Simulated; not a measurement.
# A sum rule for InP

InP, cubic, space group F4̄3m (No. 216); a = 5.861 Å. The run used PBE and spin–orbit coupling, from independent transitions between the bands, on a mesh of 10 × 10 × 10 k-points, with Gaussian lines of 0.17 eV full width.

All transitions between bands add to the electrons' share of the dielectric constant, ε∞, each weighted by the inverse of its energy.

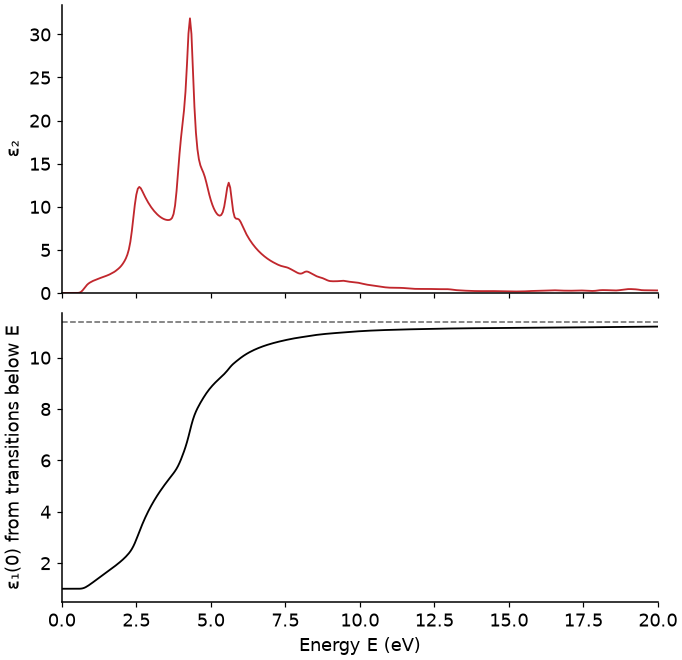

The lower curve adds up the transitions by ε₁(0) = 1 + (2/π) ∫ ε₂(E)/E dE, from zero to the energy on the axis. The dashed line marks where the run's own curve of ε₁ starts, 11.40. Half of what exceeds 1 is reached at 4.1 eV; transitions above 8 eV add 0.61. The integral ends at 11.20, so a small part comes from transitions beyond the plot. Weighted with E instead of 1/E, the same integral counts electrons: up to 20 eV it comes to 7.9 electrons for each InP.

Local fields, left out here, as a rule lower ε∞. Excitons are missing, so measured absorption is stronger near its onset. Since PBE tends to underestimate gaps, a measured ε∞ is probably lower.

Values given without a source come from calculations.

Run time: 41 s on 4 threads of Arm Neoverse V2, shared host (SCF and optical response, PBE, spin-orbit, InP, 2 atoms, k-mesh 7×7×7, cutoff 420 eV, dense mesh 10×10×10).
